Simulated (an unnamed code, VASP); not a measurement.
# BeTe in two plane-wave programs

Aim: how closely do two programs agree when they are given the same cell, functional and k mesh? The cell comes out of the VASP series on this material, whose earlier steps may have relaxed, scaled or displaced it; both programs get it as it stands.

Program: the unnamed code. Level of theory: plane waves, with VASP 6.6.1 beside it; relaxation of cell and atoms at PBEsol, spin-orbit coupling. Results are calculated unless marked as measured.

## (1) The starting structure

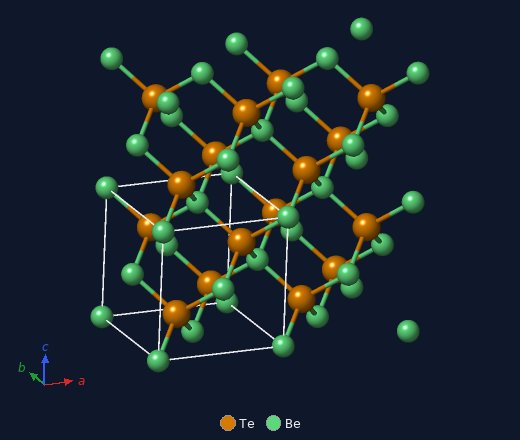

The starting structure, seen slightly off an axis (tellurium orange, beryllium green). 2×1×2 cells are drawn. This picture shows the conventional cell, with its axes. Bonds to atoms that aren't drawn are left out. Some periodic images of atoms are drawn too.

As a file:

```xyz
2
Lattice="0.0000 2.8074 2.8074 2.8074 0.0000 2.8074 2.8074 2.8074 0.0000" Properties=species:S:1:pos:R:3 pbc="T T T"
Te    4.2111    4.2111    4.2111
Be    0.0000    0.0000    0.0000
```

## (2) VASP: relaxation of cell and atoms, PBEsol, spin-orbit coupling

The relaxed volume is the usual yardstick between codes: its relative difference is about their pressure difference at one cell divided by the bulk modulus.

Lines of VASP's logs that name or quote its potential files are left out.

INCAR

```
SYSTEM = BeTe
PREC = Accurate
ENCUT = 450
EDIFF = 1E-06
NELM = 100
ISMEAR = 0
SIGMA = 0.03
LREAL = .FALSE.
ALGO = Normal
GGA = PS
LNONCOLLINEAR = .TRUE.
MAGMOM = 0 0 0 0 0 0
NBANDS = 20
GGA_COMPAT = .FALSE.
LASPH = .TRUE.
LSORBIT = .TRUE.
LORBIT = 11
LWAVE = .FALSE.
LCHARG = .FALSE.
KPAR = 2
IBRION = 2
NSW = 50
ISIF = 3
EDIFFG = -0.01
```

POSCAR

```
BeTe
1.0
    0.0000000000      2.8074080074      2.8074080074
    2.8074080074      0.0000000000      2.8074080074
    2.8074080074      2.8074080074      0.0000000000
Te Be
1 1
Direct
    0.7500000000      0.7500000000      0.7500000000
    0.0000000000      0.0000000000      0.0000000000
```

KPOINTS

```
Automatic mesh
0
Gamma
6 6 6
0 0 0
```

PAW data sets: Te and Be (PBE family, release 64).

Started as:

```console
mpirun -np 2 vasp_ncl
```

Numbers of over 12 decimals in the logs are rounded to 6 here.

Output:

```text
[banner, memory and clock lines left out]
running    2 mpi-ranks, on    1 nodes
 distrk:  each k-point on    1 cores,    2 groups
 distr:  one band on    1 cores,    1 groups

 POSCAR found type information on POSCAR TeBe
 POSCAR found :  2 types and       2 ions
|                                                                             |
|               ----> ADVICE to this user running VASP <----                  |
|                                                                             |
|     You enforced a specific xc type in the INCAR file but a different       |
|     [... a line on the potential file left out ...]
|     I HOPE YOU KNOW WHAT YOU ARE DOING!                                     |
|                                                                             |

 LDA part: xc-table for (Slater+PW92), standard interpolation
 POSCAR, INCAR and KPOINTS ok, starting setup
 FFT: planning ... GRIDC
 FFT: planning ... GRID_SOFT
 FFT: planning ... GRID
 WAVECAR not read
 entering main loop
       N       E                     dE             d eps       ncg     rms          rms(c)
DAV:   1     0.211938844337E+02    0.21194E+02   -0.25966E+03   880   0.577E+02
DAV:   2    -0.669807211839E+01   -0.27892E+02   -0.25736E+02  1176   0.108E+02
DAV:   3    -0.840914655228E+01   -0.17111E+01   -0.16953E+01  1156   0.277E+01
DAV:   4    -0.843716973197E+01   -0.28023E-01   -0.28013E-01  1164   0.395E+00
DAV:   5    -0.843763985131E+01   -0.47012E-03   -0.47011E-03  1116   0.473E-01    0.490E+00
DAV:   6    -0.833271994929E+01    0.10492E+00   -0.34394E-02  1076   0.134E+00    0.297E+00
DAV:   7    -0.829753997884E+01    0.35180E-01   -0.30508E-02  1144   0.114E+00    0.188E+00
DAV:   8    -0.829517260017E+01    0.23674E-02   -0.54145E-03  1144   0.477E-01    0.274E-01
DAV:   9    -0.829518748487E+01   -0.14885E-04   -0.83132E-04  1076   0.219E-01    0.501E-02
DAV:  10    -0.829524073501E+01   -0.53250E-04   -0.79604E-05  1032   0.638E-02    0.148E-02
DAV:  11    -0.829524899026E+01   -0.82553E-05   -0.96897E-06  1076   0.215E-02    0.801E-03
DAV:  12    -0.829524940477E+01   -0.41452E-06   -0.34667E-07   924   0.429E-03
   1 F= -.82952494E+01 E0= -.82952494E+01  d E =-.829525E+01  mag=     0.0000     0.0000     0.0000
 curvature:   0.00 expect dE= 0.000E+00 dE for cont linesearch  0.000E+00
 trial: gam= 0.00000 g(F)=  0.378E-47 g(S)=  0.123E-05 ort = 0.000E+00 (trialstep = 0.100E+01)
 search vector abs. value=  0.123E-05
 reached required accuracy - stopping structural energy minimisation
```

Parts of OUTCAR (step 2):

```text
ion  position               nearest neighbor table
   1  0.750  0.750  0.750-   2 2.43   2 2.43   2 2.43   2 2.43
   2  0.000  0.000  0.000-   1 2.43   1 2.43   1 2.43   1 2.43

  LATTYP: Found a face centered cubic cell.
 ALAT       =     5.6148160148

 Subroutine GETGRP returns: Found 24 space group operations
 (whereof 24 operations were pure point group operations)

The static configuration has the point symmetry T_d .

 Found     22 irreducible k-points:

   k-points           NKPTS =     22   k-points in BZ     NKDIM =     22   number of bands    NBANDS=     20

   dimension x,y,z NGX =    28 NGY =   28 NGZ =   28
   dimension x,y,z NGXF=    56 NGYF=   56 NGZF=   56

   ENCUT  =  450.0 eV  33.07 Ry    5.75 a.u.   6.87  6.87  6.87*2*pi/ulx,y,z

   NELECT =       8.0000    total number of electrons

 k-points in reciprocal lattice and weights: Automatic mesh
   0.00000000  0.00000000  0.00000000       0.005
   0.16666667  0.00000000  0.00000000       0.019
  -0.16666667  0.00000000  0.00000000       0.019
   0.33333333  0.00000000  0.00000000       0.019
  -0.33333333  0.00000000  0.00000000       0.019
   0.50000000  0.00000000  0.00000000       0.019
   0.16666667  0.16666667  0.00000000       0.028
   0.33333333  0.16666667  0.00000000       0.056
  -0.33333333 -0.16666667  0.00000000       0.056
[...]
-0.33333333  0.33333333  0.16666667       0.111
  -0.33333333  0.50000000  0.16666667       0.056

 average (electrostatic) potential at core
       1 -88.4920       2 -34.7970

 E-fermi :   5.5557

 k-point     1 :       0.0000    0.0000    0.0000
  band No.  band energies     occupation
    ...
      4       4.4844      1.00000
      5       5.4010      1.00000
      6       5.4010      1.00000
      7       5.4010      1.00000
      8       5.4010      1.00000
      9       8.6672      0.00000
     10       8.6672      0.00000
     11       8.7193      0.00000
     12       8.7193      0.00000
     13       8.7193      0.00000
    ...

 k-point     2 :       0.1667    0.0000    0.0000
  band No.  band energies     occupation
    ...
      4       2.9927      1.00000
      5       4.5007      1.00000
      6       4.5007      1.00000
      7       4.9866      1.00000
      8       4.9881      1.00000
      9       8.5488      0.00000
     10       8.5488      0.00000
     11       9.2032      0.00000
     12       9.2032      0.00000
     13       9.2823      0.00000
    ...

 k-point     3 :      -0.1667    0.0000    0.0000
  band No.  band energies     occupation
    ...
      4       2.9927      1.00000
      5       4.5007      1.00000
      6       4.5007      1.00000
      7       4.9866      1.00000
      8       4.9881      1.00000
      9       8.5488      0.00000
     10       8.5488      0.00000
     11       9.2032      0.00000
     12       9.2032      0.00000
     13       9.2823      0.00000
    ...

  Total        0.0041268      0.0041268      0.0041268      0.0000000      0.0000000      0.0000000
  in kB        0.1494095      0.1494095      0.1494095      0.0000000      0.0000000      0.0000000
  external PRESSURE =       0.1494095 kB  Pullay stress =       0.0000000 kB

  energy-cutoff  :      450.00
  volume of cell :       44.25
      direct lattice vectors                 reciprocal lattice vectors
     0.000000000  2.807408007  2.807408007    -0.178100226  0.178100226  0.178100226
     2.807408007  0.000000000  2.807408007     0.178100226 -0.178100226  0.178100226
     2.807408007  2.807408007  0.000000000     0.178100226  0.178100226 -0.178100226

 POSITION                                       TOTAL-FORCE (eV/Angst)
 -----------------------------------------------------------------------------------
      4.21111      4.21111      4.21111         0.000000      0.000000      0.000000
      0.00000      0.00000      0.00000        -0.000000     -0.000000     -0.000000
 -----------------------------------------------------------------------------------
    total drift:                               -0.000000     -0.000000     -0.000000

  FREE ENERGIE OF THE ION-ELECTRON SYSTEM (eV)
  ---------------------------------------------------
  free  energy   TOTEN  =        -8.2952494048 eV

  energy  without entropy=       -8.2952494048  energy(sigma->0) =       -8.29524940

 reached required accuracy - stopping structural energy minimisation

 Spin-Orbit-Coupling matrix elements
 Ion:    1  E_soc:     -0.1735489
 Ion:    2  E_soc:     -0.0000083

 total charge
# of ion       s       p       d       tot
------------------------------------------
    1        1.332   2.143   0.034   3.509
    2        0.372   0.578   0.000   0.951
--------------------------------------------------
tot          1.705   2.721   0.034   4.460

 magnetization (x)
# of ion       s       p       d       tot
------------------------------------------
    1       -0.000  -0.000   0.000  -0.000
    2        0.000  -0.000   0.000  -0.000
--------------------------------------------------
tot          0.000  -0.000   0.000  -0.000

 magnetization (y)
# of ion       s       p       d       tot
------------------------------------------
    1       -0.000   0.000   0.000   0.000
    2        0.000  -0.000   0.000  -0.000
--------------------------------------------------
tot         -0.000  -0.000   0.000  -0.000

 magnetization (z)
# of ion       s       p       d       tot
------------------------------------------
    1       -0.000   0.000  -0.000   0.000
    2        0.000  -0.000   0.000   0.000
--------------------------------------------------
tot          0.000  -0.000  -0.000   0.000

[... 3 further parts left out ...]
```

CONTCAR:

```
BeTe
   1.00000000000000
     0.0000000000000000    2.8074080073999998    2.8074080073999998
     2.8074080073999998    0.0000000000000000    2.8074080073999998
     2.8074080073999998    2.8074080073999998    0.0000000000000000
  Te              Be
     1     1
Direct
     0.7500000000000000    0.7500000000000000    0.7500000000000000
     0.0000000000000000    0.0000000000000000    0.0000000000000000
```

## (3) the unnamed code: relaxation of cell and atoms, PBEsol, spin-orbit coupling

The unnamed code runs on its fully relativistic PAW (standard-fr) files.

The same cell, functional, mesh and smearing now go to the unnamed code, which takes its cutoff from its data sets.

input.yaml

```yaml
crystal:
  lattice:
    - [0.0, 2.8074080074, 2.8074080074]
    - [2.8074080074, 0.0, 2.8074080074]
    - [2.8074080074, 2.8074080074, 0.0]
  atoms:
    - { symbol: Te, position: [0.75, 0.75, 0.75] }
    - { symbol: Be, position: [0.0, 0.0, 0.0] }
hamiltonian:
  xc: pbesol
  pseudopotentials: { kind: paw_fr }
magnetization:
  noncollinear: true
  spin_orbit: true
kpoints:
  mp_grid: { grid: [6, 6, 6] }
scf:
  occupations: { method: gaussian, width: 0.03 }
relax:
  f_tol: 0.01
  max_steps: 60
  cell: { stress_tol: 0.05 }
output:
  forces: true
  stress: true
```

Started as:

```console
dft run input.yaml --threads 4 --pin off --max-ram 9216MiB --backend cpu --events-out ev --progress --plain --runs-dir out
```

Output:

```text
Engine: dft, aarch64-unknown-linux-gnu
Pseudopotentials: kind: paw_fr
Pseudopotential: Te, paw_fr, valence charge 16, recommended cutoff 420 eV (normal), Te.paw#standard-fr
Pseudopotential: Be, paw_fr, valence charge 2, recommended cutoff 420 eV (normal), Be.paw#standard-fr
Functional definition: PBEsol
  exchange = pbesol_x
  correlation = pbesol_c
non-collinear run that drives no moment, with spin-orbit: no starting moment large enough to seed its density (crystal.atoms[].spin), no starting occupations that ask for one, no magnetisation constraint and no magnetic field, so the semilocal B_xc is pinned to zero
Crystal: 2 atoms, lattice volume = 44.253 Å³
Basis set: ecut = 420 eV, 893 PW (Γ), exchange–correlation on 54×54×54 points (8 copies of the dense FFT grid, shifted against one another)
Bands: 26, of which v1, the nominal top of the filled ones, is band 18 counted from 1 (17 counted from 0)
Symmetry: 24 space group operations + 24 with time reversal
Magnetic group: BNS 216.75 (UNI 1577), of the structure as read, at distance tolerance 3.5e-5 Å
k-points: 16 of 216 (time reversal used)
Projection manifold: j_resolved (fully-relativistic pseudo-atomic orbitals)
Non-local potential: Te, projectors of the file, l = 0: 2, l = 1: 4, l = 2: 4, l = 3: 4
Non-local potential: Be, projectors of the file, l = 0: 2, l = 1: 4, l = 2: 2
PAW form: soft (Blöchl's): semilocal exchange-correlation on the pseudo side does not see the compensation charge
PAW frozen core: Te, regenerated for the run's functional, and the local potential with it (the file was generated under x = pbe(κ = 0.804, μ = 0.219515), c = pbe(β = 0.066725))
PAW frozen core: Be, regenerated for the run's functional, and the local potential with it (the file was generated under x = pbe(κ = 0.804, μ = 0.219515), c = pbe(β = 0.066725))
PAW one-centre angular grid: Te, 590 points (default); XC on 64 Gauss nodes
PAW one-centre angular grid: Be, 110 points (default); XC on 64 Gauss nodes
Initial density: superposition of atomic densities (chi_scale 0.1, normalization cell, long waves kept (reshape's long-wave potential 0.00 eV rms))
Initial wavefunctions: pseudopotential atomic-orbital guess
Functional: x = pbesol(κ = 0.804, μ = 0.123457), c = pbesol(β = 0.046)
SCF iter   1: F=—  HF=-6995.342499 eV  |F-HF|=—  |Δ(HF+E_count)|=         —  Δρ=2.91e-2  dr2=4.67e-1  dr2_m=0.00e0 (ungated)  ethr=3.10e-3  |M|=0.00e0 ∫|m|=0.00e0 μB  |m|>n=0.0e0 m-floor=0.0e0 τ_xc=0.0e0  β_m=0.30  ⟨swp⟩=9.9  Hψ=2798  notcnv=0
preconditioner: auto → none  [insulator: Δε(μ)=1.634 eV  Ē_g=10.292 eV  σ=0.030 eV  W_gap=1.00  n_scr=14 (ndim 8)  ℏωp=15.8 eV  f_vac=0.000  D(μ)=0.00/eV (n_scr^D=0)  ε∞_Penn≈3.4]
SCF iter   2: F=—  HF=-6995.238326 eV  |F-HF|=—  |Δ(HF+E_count)|=   1.04e-1  Δρ=1.80e-2  dr2=1.59e-1  dr2_m=0.00e0 (ungated)  ethr=2.59e-3  |M|=0.00e0 ∫|m|=0.00e0 μB  |m|>n=0.0e0 m-floor=0.0e0 τ_xc=0.0e0  β_m=0.51  ⟨swp⟩=1.9  Hψ=610  notcnv=0  defer=36
SCF iter   3: F=—  HF=-6995.197183 eV  |F-HF|=—  |Δ(HF+E_count)|=   4.11e-2  Δρ=2.61e-3  dr2=2.51e-3  dr2_m=0.00e0 (ungated)  ethr=8.83e-4  |M|=0.00e0 ∫|m|=0.00e0 μB  |m|>n=0.0e0 m-floor=0.0e0 τ_xc=0.0e0  β_m=0.64  ⟨swp⟩=2.1  Hψ=556  notcnv=0  defer=44
SCF iter   4: F=—  HF=-6995.197428 eV  |F-HF|=—  |Δ(HF+E_count)|=   2.45e-4  Δρ=6.30e-4  dr2=2.50e-4  dr2_m=0.00e0 (ungated)  ethr=1.39e-5  |M|=0.00e0 ∫|m|=0.00e0 μB  |m|>n=0.0e0 m-floor=0.0e0 τ_xc=0.0e0  β_m=0.70  ⟨swp⟩=2.1  Hψ=583  notcnv=0  defer=44
SCF iter   5: F=—  HF=-6995.197335 eV  |F-HF|=—  |Δ(HF+E_count)|=   9.22e-5  Δρ=1.76e-4  dr2=1.41e-5  dr2_m=0.00e0 (ungated)  ethr=1.39e-6  |M|=0.00e0 ∫|m|=0.00e0 μB  |m|>n=0.0e0 m-floor=0.0e0 τ_xc=0.0e0  β_m=0.66  ⟨swp⟩=2.1  Hψ=655  notcnv=0  defer=44
SCF iter   6: F=—  HF=-6995.197334 eV  |F-HF|=—  |Δ(HF+E_count)|=   1.48e-6  Δρ=4.60e-5  dr2=1.27e-6  dr2_m=0.00e0 (ungated)  ethr=7.84e-8  |M|=0.00e0 ∫|m|=0.00e0 μB  |m|>n=0.0e0 m-floor=0.0e0 τ_xc=0.0e0  β_m=0.83  ⟨swp⟩=2.8  Hψ=684  notcnv=0  defer=44
SCF iter   7: F=-6995.197334 eV  HF=-6995.197334 eV  |F-HF|=4.13e-9  |Δ(HF+E_count)|=   3.53e-7  Δρ=3.95e-6  dr2=7.90e-9  dr2_m=0.00e0 (ungated)  ethr=5.56e-10  |M|=0.00e0 ∫|m|=0.00e0 μB  |m|>n=0.0e0 m-floor=0.0e0 τ_xc=0.0e0  ⟨swp⟩=3.0  Hψ=1552  notcnv=0
SCF 1 converged in 7 iterations: F = -6995.197334 eV  dr2 = 7.90e-9
  greatest PAW one-centre occupation: 0.998 electrons in one spin orbital (limit 2), on the Te atom at site 0 (counted from 0), in its partial waves of l = 2
relax step   1: F+E_penalty+E_count = -6995.19733366 eV  Δ(F+E_penalty+E_count) = +0.000e0 eV  max|allowed force component| = 1.388e-16 eV/Å  Δτ_max = 0.0000 Å  P = -0.262 GPa  Ω = 44.253 Å³  (7 SCF iters, dr2 threshold 1.00e-7 eV, accepted)
[...]
relax step   2: F+E_penalty+E_count = -6995.19751080 eV  Δ(F+E_penalty+E_count) = -1.771e-4 eV  max|allowed force component| = 6.722e-17 eV/Å  Δτ_max = 0.0000 Å  P = +0.097 GPa  Ω = 43.989 Å³  energy of the carried Pulay correction = +3.901e-5 eV  (4 SCF iters, dr2 threshold 1.71e-7 eV, accepted)
[...]
relax step   3: F+E_penalty+E_count = -6995.19752139 eV  Δ(F+E_penalty+E_count) = -1.058e-5 eV  max|allowed force component| = 5.132e-17 eV/Å  Δτ_max = 0.0000 Å  P = -0.001 GPa  Ω = 44.060 Å³  energy of the carried Pulay correction = +2.850e-5 eV  (4 SCF iters, dr2 threshold 2.34e-8 eV, accepted)
[...]
relax step   4: F+E_penalty+E_count = -6995.19750394 eV  Δ(F+E_penalty+E_count) = +1.745e-5 eV  max|allowed force component| = 4.134e-17 eV/Å  Δτ_max = 0.0000 Å  P = -0.001 GPa  Ω = 44.060 Å³  stress off target by 1.17e-3 GPa  SCF on the basis re-selected at this cell (its energy is not comparable with the rows above)  (6 SCF iters)
basis re-selected at this cell: Δ(F+E_penalty+E_count) = +1.745e-5 eV, ΔP = -0.000 GPa vs the last step (what re-selecting the basis moved, of the pressure what is left beyond the Pulay correction that the steps carried, after the strain that the cell walked since its last selection, with what the two solves' SCF thresholds leave and, on support functions, any second-order correction that the steps lacked; it is no m [...]
SCF converged after 6 iterations
Magnetization: |M| = 0.0000 μB,  M = (+0.0000, +0.0000, +0.0000) μB
Absolute magnetization: 0.0000 μB (∫|m|)
  site 0: m = (+0.0000, +0.0000, +0.0000) μB, |m| = 0.0000 μB  (R = 1.00 Å)
  site 1: m = (+0.0000, +0.0000, +0.0000) μB, |m| = 0.0000 μB  (R = 1.00 Å)
Free energy (F): -6995.197504 eV
Harris-Foulkes:  -6995.197504 eV  (|F-HF|=1.00e-11)
Internal energy: -6995.197504 eV  (E = F + TS)
E sigma→0 (E₀):  -6995.197504 eV
Fermi energy:    8.562768 eV
--- Per-component energies (eV) ---
  E_band       = -266.319317
  E_kinetic    = 200.772733
  E_local      = -1361.007569  (includes V_loc(G=0)·N_el)
  E_nonlocal   = -302.219720
  E_hartree    = 852.048221
  E_xc         = -142.672037
  E_vxc        = -124.618584  (∫ρ·V_xc dr)
  E_paw        = -4645.793944  (= ΣΔE_a)
  E_vpaw       = -383.342316  (= ΣTr[D̂ρ^β])
  E_aug_tail   = -0.000202  (compensation charges beyond the density's cutoff)
  E_ewald      = -1596.712935
  E_core_change = 0.387950  (= ΣΔE_core)
  E_smearing   = -0.000000  (= −TS)
  E_closure    = -0.000000  (closes the sum)
  Σ components = -6995.197504   (vs F -6995.197504, Δ=0.00e0)
--- Forces (eV/Å), atoms counted from 1 ---
  atom   1  Te     0.00000000     0.00000000     0.00000000
  atom   2  Be    -0.00000000    -0.00000000     0.00000000
  max |Σ_I F_I| component: 1.12e-16 eV/Å
--- Stress (GPa, compression-positive) ---
       -0.001168      -0.000000       0.000000
        0.000000      -0.001168       0.000000
        0.000000       0.000000      -0.001168
  P = ⅓ Tr σ = -0.0012 GPa (-0.012 kbar)
--- Relaxed structure (3 steps of the walk, 3 accepted, 1 SCFs on fresh bases) ---
  F+E_penalty+E_count = -6995.19750394 eV   max|allowed force component| = 4.134e-17 eV/Å   (the final SCF, on the basis selected at the relaxed cell)
  cell:  # Å, volume = 44.0600 Å³
    - [0, 2.803313, 2.803313]
    - [2.803313, 0, 2.803313]
    - [2.803313, 2.803313, 0]
  atoms:
    - { symbol: Te, position: [0.750000, 0.750000, 0.750000] }
    - { symbol: Be, position: [0, 0, 0] }
```

Wall time 4.9 s (4 threads of Arm Neoverse V1, shared host); peak memory 0.45 GiB.

## (4) Differences

Known differences besides the PAW data sets themselves: spin-orbit coupling enters by fully relativistic files in the unnamed code and inside the spheres in VASP; both relaxations stop at a tolerance, which leaves soft axes loose, and VASP keeps its plane-wave basis; the data sets hold 18 valence electrons in the unnamed code (fully relativistic PAW (standard-fr) files) and 8 in VASP; the cutoff is 420 eV in the unnamed code and 450 eV in VASP; the unnamed code makes its cores anew for this functional, VASP keeps those of its PBE data sets; the unnamed code adds a Pulay correction to the stress that steers its cell, VASP none. Total energies have different zeros and are not compared.

Both answers:

```
                                         quantity  unnamed  VASP  difference
                                      volume (Å³)   44.06  44.25     -0.44 %
edge a after relaxation, in the typed setting (Å)   3.965  3.970     -0.15 %
```

The walks stopped with 0.00 GPa left in the unnamed code and 0.01 GPa in VASP; each walk ends within a tolerance, so the volume difference is uncertain by about these residues over the bulk modulus, most in soft cells.

## (5) Results

```yaml
difference_in_volume_relaxation_of_cell_and_atoms_pbesol_spin_orbit_coupling: -0.44 %
```

**Reading.** The difference in volume is -0.44 % (relaxation of cell and atoms, PBEsol, spin-orbit coupling), within the 1.2 % picked in this series as the mark of a large difference, as far as the stopping tolerances let one tell. How closely two codes agree says nothing of how well the functional describes the real material.

[Lines on the potential files, build, host, timing and source positions are cut from VASP's logs without a mark.]

[Logs are printed without paths, hosts, clocks, repeated set-up lines and the standing remarks that a program may print on its own settings, such as how far it seeks lower states.]

[Hosts, paths, dates, database ids (printed as entryN), source tags and the programs' standing remarks are cut or masked in the printed files.]
